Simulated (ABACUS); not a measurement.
# Band-structure run, with input and output: La

- system: La (Im-3m, 1 atom in the cell)
- method: Kohn-Sham DFT of a periodic cell, PBE, PseudoDojo NC SR 0.5 PBE standard, no spin polarisation (ABACUS 3.10.1)

The structure derives from a Materials Project entry. It belongs to a series of runs on one base structure; here: bands on the converged density.

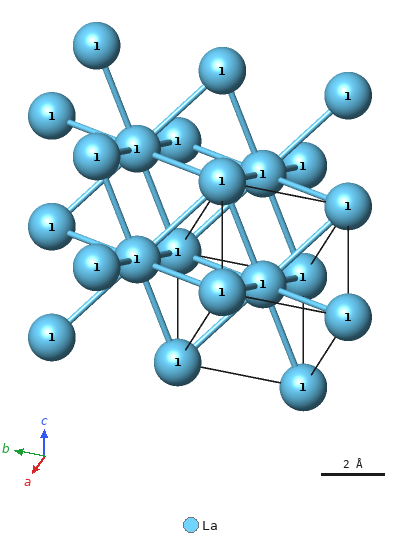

*The structure (ball-and-stick view of the cell 2 times as large as that of the calculation, set on its symmetry axes, repeated 1 × 2 × 2, seen at an oblique angle; atoms are numbered from 1 in the order of the input).*

Near neighbours in the crystal (not all of them lie inside the picture): La has 8 La at 3.68 Å.

### Key numbers

| quantity | value |
| --- | --- |
| outcome | converged |
| space group (tolerance 0.01 Å) | Im-3m (229) |
| electrons treated | 11 |
| Fermi energy of the self-consistent step | 10.823 eV |
| hardware | 4 threads of AMD EPYC (Zen 4), 16 GiB of memory available, shared host |
| wall time | 0.59 s (CPU time 2.1 s) |
| peak memory | 0.4 GiB |

### Notes

Points of doubt noted for this run: home made orbitals.

### Input file
```
INPUT_PARAMETERS
suffix              La
calculation         nscf
basis_type          lcao
pseudo_dir          ./
orbital_dir         ./
symmetry            -1
dft_functional      pbe
ecutwfc             111.0
pseudo_rcut         10
nspin               1
nbands              16
ks_solver           genelpa
smearing_method     fd
smearing_sigma      0.00367493
scf_thr             1e-07
scf_nmax            100
mixing_type         broyden
mixing_beta         0.7
init_chg            file
out_band            1
```

### File STRU
```
ATOMIC_SPECIES
La 138.9055 La.upf

NUMERICAL_ORBITAL
La_confined-atom_8au_3s2p2d1f.orb

LATTICE_CONSTANT
1.8897261246

LATTICE_VECTORS
-2.1238310710 2.1238310710 2.1238310710
2.1238310710 -2.1238310710 2.1238310710
2.1238310710 2.1238310710 -2.1238310710

ATOMIC_POSITIONS
Direct

La
0.0
1
0.0000000000 0.0000000000 0.0000000000 1 1 1
```

### File KPT
```
K_POINTS
8
Line
0.00000000 0.00000000 0.00000000 10 // G
0.50000000 -0.50000000 0.50000000 10 // H
0.00000000 0.00000000 0.50000000 10 // N
0.00000000 0.00000000 0.00000000 10 // G
0.25000000 0.25000000 0.25000000 10 // P
0.50000000 -0.50000000 0.50000000 1 // H
0.25000000 0.25000000 0.25000000 10 // P
0.00000000 0.00000000 0.50000000 1 // N
```

Run as:
```bash
OMP_NUM_THREADS=1 mpirun -np 4 abacus > log
```

### Output
```
ABACUS v3.10.1

               Atomic-orbital Based Ab-initio Computation at UStc

 ------------------------------------------------------------------------------------

 READING GENERAL INFORMATION
                           global_out_dir = OUT.La/
                           global_in_card = INPUT
                               pseudo_dir = ./
                              orbital_dir = ./
                                    DSIZE = 4
                                    GSIZE = 1

 READING UNITCELL INFORMATION
                                    ntype = 1
                  lattice constant (Bohr) = 1.88973
              lattice constant (Angstrom) = 1

 READING ATOM TYPE 1
                               atom label = La
                      L=0, number of zeta = 3
                      L=1, number of zeta = 2
                      L=2, number of zeta = 2
                      L=3, number of zeta = 1
             number of atom for this type = 1

                        TOTAL ATOM NUMBER = 1
DIRECT COORDINATES
    atom                   x                   y                   z     mag                  vx                  vy                  vz
taud_La1            0.0000000000        0.0000000000        0.0000000000  0.0000        0.0000000000        0.0000000000        0.0000000000

                          Volume (Bohr^3) = 258.593
                             Volume (A^3) = 38.3195

 Lattice vectors: (Cartesian coordinate: in unit of a_0)
             -2.12383            +2.12383            +2.12383
             +2.12383            -2.12383            +2.12383
             +2.12383            +2.12383            -2.12383
 Reciprocal vectors: (Cartesian coordinate: in unit of 2 pi/a_0)
                   +0           +0.235424           +0.235424
            +0.235424                  +0           +0.235424
            +0.235424           +0.235424                  +0
 The esolver type has been set to : ksdft_lcao

                PAO radial cut off (Bohr) = 10

 Read in pseudopotential file is La.upf
                     pseudopotential type = NC
          exchange-correlation functional = PBE
                 nonlocal core correction = 1
                        valence electrons = 11
                                     lmax = 3
                           number of zeta = 4
                     number of projectors = 8
                           L of projector = 0
                           L of projector = 0
                           L of projector = 1
                           L of projector = 1
                           L of projector = 2
                           L of projector = 2
                           L of projector = 3
                           L of projector = 3
     initial pseudo atomic orbital number = 10

 SETUP THE ELECTRONS NUMBER
            electron number of element La = 11
      total electron number of element La = 11
            AUTOSET number of electrons:  = 11
                           occupied bands = 6
                                   NLOCAL = 26
                                   NBANDS = 16
                                   NBANDS = 16
                                   NLOCAL = 26

%%%%%%%%%%%%%%%%%%%%%%%%%%%%%%%%%%%%%%%%%%%%%%%%%%%%%%%%%%%%%%%%%%%%%%%%%%%%%%%%%%%%%%%%%%%%%%%%%%%%%%%%%%
 Warning: the number of valence electrons in pseudopotential > 3 for La: [Xe] 5d1 6s2
 Pseudopotentials with additional electrons can yield (more) accurate outcomes, but may be less efficient.
 If you're confident that your chosen pseudopotential is appropriate, you can safely ignore this warning.
%%%%%%%%%%%%%%%%%%%%%%%%%%%%%%%%%%%%%%%%%%%%%%%%%%%%%%%%%%%%%%%%%%%%%%%%%%%%%%%%%%%%%%%%%%%%%%%%%%%%%%%%%%

 SETUP THE PLANE WAVE BASIS
 energy cutoff for charge/potential (unit:Ry) = 444
            fft grid for charge/potential = [ 48, 48, 48 ]
                        fft grid division = [ 4, 4, 4 ]
        big fft grid for charge/potential = [ 12, 12, 12 ]
                                     nbxx = 432
                                     nrxx = 27648

 SETUP PLANE WAVES FOR CHARGE/POTENTIAL
                    number of plane waves = 40827
                         number of sticks = 1605

 PARALLEL PW FOR CHARGE/POTENTIAL
     PROC   COLUMNS(POT)             PW
        1            401          10206
        2            401          10206
        3            401          10206
        4            402          10209
 --------------- sum -------------------
        4           1605          40827
                            number of |g| = 331
                                  max |g| = 40.1272
                                  min |g| = 0.110849

----------- Double Check Mixing Parameters Begin ------------
mixing_type: broyden
mixing_beta: 0.7
mixing_gg0: 1
mixing_gg0_min: 0.1
mixing_ndim: 8
----------- Double Check Mixing Parameters End ------------

 SETUP K-POINTS
                                    nspin = 1
                                   nkstot = 62
K-POINTS DIRECT COORDINATES
 KPOINTS    DIRECT_X    DIRECT_Y    DIRECT_Z  WEIGHT
       1  0.00000000  0.00000000  0.00000000  1.0000
       2  0.05000000 -0.05000000  0.05000000  1.0000
       3  0.10000000 -0.10000000  0.10000000  1.0000
       4  0.15000000 -0.15000000  0.15000000  1.0000
       5  0.20000000 -0.20000000  0.20000000  1.0000
       6  0.25000000 -0.25000000  0.25000000  1.0000
       7  0.30000000 -0.30000000  0.30000000  1.0000
       8  0.35000000 -0.35000000  0.35000000  1.0000
       9  0.40000000 -0.40000000  0.40000000  1.0000
      10  0.45000000 -0.45000000  0.45000000  1.0000
      11  0.50000000 -0.50000000  0.50000000  1.0000
      12  0.45000000 -0.45000000  0.50000000  1.0000
      13  0.40000000 -0.40000000  0.50000000  1.0000
      14  0.35000000 -0.35000000  0.50000000  1.0000
      15  0.30000000 -0.30000000  0.50000000  1.0000
      16  0.25000000 -0.25000000  0.50000000  1.0000
      17  0.20000000 -0.20000000  0.50000000  1.0000
      18  0.15000000 -0.15000000  0.50000000  1.0000
      19  0.10000000 -0.10000000  0.50000000  1.0000
      20  0.05000000 -0.05000000  0.50000000  1.0000
      21  0.00000000  0.00000000  0.50000000  1.0000
      22  0.00000000  0.00000000  0.45000000  1.0000
      23  0.00000000  0.00000000  0.40000000  1.0000
      24  0.00000000  0.00000000  0.35000000  1.0000
      25  0.00000000  0.00000000  0.30000000  1.0000
      26  0.00000000  0.00000000  0.25000000  1.0000
      27  0.00000000  0.00000000  0.20000000  1.0000
      28  0.00000000  0.00000000  0.15000000  1.0000
      29  0.00000000  0.00000000  0.10000000  1.0000
      30  0.00000000  0.00000000  0.05000000  1.0000
[... 32 further k points ...]

           k-point number in this process = 62
       minimum distributed K point number = 62

[... K-POINTS CARTESIAN COORDINATES: 62 rows ...]

[... K-POINTS DIRECT COORDINATES: 62 rows ...]

 SETUP PLANE WAVES FOR WAVE FUNCTIONS
     energy cutoff for wavefunc (unit:Ry) = 111
              fft grid for wave functions = [ 48, 48, 48 ]
                    number of plane waves = 6363
                         number of sticks = 467

 PARALLEL PW FOR WAVE FUNCTIONS
     PROC   COLUMNS(POT)             PW
        1            117           1592
        2            116           1590
        3            117           1590
        4            117           1591
 --------------- sum -------------------
        4            467           6363

 SET NONLOCAL PSEUDOPOTENTIAL PROJECTORS
 max number of nonlocal projetors among all species is 8

 -------------------------------------------
 NONSELF-CONSISTENT
 -------------------------------------------

 SETUP SEARCHING RADIUS FOR PROGRAM TO SEARCH ADJACENT ATOMS
                  longest orb rcut (Bohr) = 8
   longest nonlocal projector rcut (Bohr) = 2.14
                     search radius (Bohr) = 20.3
              searching radius is (Bohr)) = 20.3
         searching radius unit is (Bohr)) = 1.89
                         PeriodicBoundary = 1
                        Radius(unit:lat0) = 10.7
                                   glayer = [ 5, 5, 5 ]
                             glayer_minus = [ 4, 4, 4 ]

Find the coordinate range of the input atom(unit:lat0).
                                  min_tau = [ -25.5, -25.5, -25.5 ]
                                  max_tau = [ 25.5, 25.5, 25.5 ]
                                BoxNumber = [ 9, 9, 9 ]

 SETUP EXTENDED REAL SPACE GRID FOR GRID INTEGRATION
                          real space grid = [ 48, 48, 48 ]
                 big cell numbers in grid = [ 12, 12, 12 ]
             meshcell numbers in big cell = [ 4, 4, 4 ]
                        extended fft grid = [ 17, 17, 17 ]
                dimension of extened grid = [ 47, 47, 47 ]
                            UnitCellTotal = 125
              Atom number in sub-FFT-grid = 1
    Local orbitals number in sub-FFT-grid = 26
                                ParaV.nnr = 10985
                                 init_chg = file
 try to read charge from file
 Read in the charge density: OUT.La//La-CHARGE-DENSITY.restart

 LCAO ALGORITHM --------------- ION=   1  ELEC=   1--------------------------------
[... levels at 62 k points of this process ...]

 Density error is 0.00000000000
----------------------------------------------------------
     Energy           Rydberg                 eV
----------------------------------------------------------
 E_KohnSham     -70.2553681897       -955.8733224682
 E_KS(sigma->0) -70.2547324159       -955.8646723215
 E_Harris       -70.2553681897       -955.8733224682
 E_band         -3.5923148741        -48.8759512978
 E_one_elec     -6.1712691938        -83.9644249272
 E_Hartree      7.4887751534         101.8900131273
 E_xc           -16.7127836994       -227.3890877536
 E_Ewald        -54.8588189023       -746.3925226213
 E_entropy(-TS) -0.0012715477        -0.0173002934
 E_descf        0.0000000000         0.0000000000
 E_exx          0.0000000000         0.0000000000
 E_Fermi        0.8009994532         10.8981566580
----------------------------------------------------------

 charge density convergence is achieved
 final etot is -955.87332247 eV
 EFERMI = 10.898156658 eV

 STATE ENERGY(eV) AND OCCUPATIONS    NSPIN == 1
 1/62 kpoint (Cartesian) = 0.0000 0.0000 0.0000 (1279 pws)
       1       -22.1234      0.0322581
       2       -5.13588      0.0322581
       3       -5.13588      0.0322581
       4       -5.13588      0.0322581
       5        7.59520      0.0322581
       6        12.2892    2.67009e-14
       7        12.2892    2.67009e-14
       8        12.2892    2.67009e-14
       9        12.3021    2.06062e-14
      10        12.3021    2.06062e-14
      11        12.3021    2.06062e-14
      12        12.9418    5.72966e-20
      13        12.9418    5.72966e-20
      14        12.9418    5.72966e-20
      15        13.1222    1.55100e-21
      16        14.4747    2.77192e-33

 2/62 kpoint (Cartesian) = 0.0000 0.023542 0.0000 (1289 pws)
       1       -22.1147      0.0322581
       2       -5.18554      0.0322581
       3       -5.15634      0.0322581
       4       -5.15634      0.0322581
       5        7.74905      0.0322581
       6        12.0585    2.69263e-12
       7        12.0585    2.69263e-12
       8        12.2301    8.70236e-14
       9        12.2845    2.92849e-14
      10        12.5096    3.24675e-16
      11        12.5096    3.24675e-16
      12        12.9100    1.08198e-19
      13        12.9742    2.99490e-20
      14        12.9742    2.99490e-20
      15        13.1912    3.90628e-22
      16        14.3213    5.96899e-32

 3/62 kpoint (Cartesian) = 0.0000 0.047085 0.0000 (1287 pws)
       1       -22.0896      0.0322581
       2       -5.31914      0.0322581
       3       -5.21592      0.0322581
       4       -5.21592      0.0322581
       5        8.18218      0.0322581
       6        11.8682    1.21073e-10
       7        11.8682    1.21073e-10
       8        12.0061    7.67949e-12
       9        12.2770    3.40530e-14
      10        12.6508    1.92835e-17
      11        12.6508    1.92835e-17
      12        12.8344    4.90544e-19
      13        13.0802    3.59157e-21
      14        13.0802    3.59157e-21
      15        13.3890    7.46863e-24
      16        13.9667    7.17611e-29

 4/62 kpoint (Cartesian) = 0.0000 0.070627 0.0000 (1288 pws)
       1       -22.0512      0.0322581
       2       -5.49873      0.0322581
       3       -5.30922      0.0322581
       4       -5.30922      0.0322581
       5        8.81528      0.0322581
       6        11.6161    1.87341e-08
       7        11.7820    6.78017e-10
       8        11.7820    6.78017e-10
       9        12.2759    3.48385e-14
      10        12.7261    4.27562e-18
      11        12.7261    4.27562e-18
      12        12.7431    3.04574e-18
      13        13.2420    1.41218e-22
      14        13.2420    1.41218e-22
      15        13.6165    7.89302e-26
      16        13.6988    1.52338e-26

 5/62 kpoint (Cartesian) = 0.0000 0.094169 0.0000 (1286 pws)
       1       -22.0045      0.0322581
       2       -5.68111      0.0322581
       3       -5.42747      0.0322581
       4       -5.42747      0.0322581
       5        9.52061      0.0322581
       6        11.0985    0.000575959
       7        11.8219    3.05688e-10
       8        11.8219    3.05688e-10
       9        12.2844    2.93610e-14
      10        12.6380    2.49421e-17
      11        12.7749    1.61306e-18
      12        12.7749    1.61306e-18
      13        13.3742    1.00504e-23
      14        13.4305    3.25534e-24
      15        13.4305    3.25534e-24
      16        14.1051    4.49880e-30

 6/62 kpoint (Cartesian) = 0.0000 0.11771 0.0000 (1272 pws)
       1       -21.9547      0.0322581
       2       -5.83214      0.0322581
       3       -5.55919      0.0322581
       4       -5.55919      0.0322581
       5        10.1011      0.0322581
       6        10.5439      0.0322311
       7        11.9714    1.53671e-11
       8        11.9714    1.53671e-11
       9        12.3010    2.10507e-14
      10        12.4940    4.44102e-16
      11        12.8185    6.73742e-19
      12        12.8185    6.73742e-19
      13        13.2245    2.00549e-22
      14        13.6630    3.11318e-26
      15        13.6630    3.11318e-26
      16        14.5937    2.56725e-34

[... levels at 56 further k points ...]

 --------------------------------------------
 !FINAL_ETOT_IS -955.8733224681680 eV
 --------------------------------------------

 Output bands in file: OUT.La/BANDS_1.dat
```

### Standard output
```
ABACUS v3.10.1

               Atomic-orbital Based Ab-initio Computation at UStc

%%%%%%%%%%%%%%%%%%%%%%%%%%%%%%%%%%%%%%%%%%%%%%%%%%%%%%%%%%%%%%%%%%%%%%%%%%%%%%%%%%%%%%%%%%%%%%%%%%%%%%%%%
 Warning: the number of valence electrons in pseudopotential > 3 for La: [Xe] 5d1 6s2
 Pseudopotentials with additional electrons can yield (more) accurate outcomes, but may be less efficient.
 If you're confident that your chosen pseudopotential is appropriate, you can safely ignore this warning.
%%%%%%%%%%%%%%%%%%%%%%%%%%%%%%%%%%%%%%%%%%%%%%%%%%%%%%%%%%%%%%%%%%%%%%%%%%%%%%%%%%%%%%%%%%%%%%%%%%%%%%%%%

 UNIFORM GRID DIM        : 48 * 48 * 48
 UNIFORM GRID DIM(BIG)   : 12 * 12 * 12
 ---------------------------------------------------------
 ---------------------------------------------------------
 SPIN    KPOINTS         PROCESSORS  THREADS     NBASE
 1       62              4           4           26
 ---------------------------------------------------------
 Use Systematically Improvable Atomic bases
 ---------------------------------------------------------
 ELEMENT ORBITALS        NBASE       NATOM       XC
 La      3s2p2d1f-8au    26          1
 ---------------------------------------------------------
 Initial plane wave basis and FFT box
 ---------------------------------------------------------
 -------------------------------------------
 NONSELF-CONSISTENT :
 -------------------------------------------
 START CHARGE      : file
 ITER       ETOT/eV          EDIFF/eV         DRHO     TIME/s
 GE1     -9.55873322e+02   0.00000000e+00   0.0000e+00   0.21
```
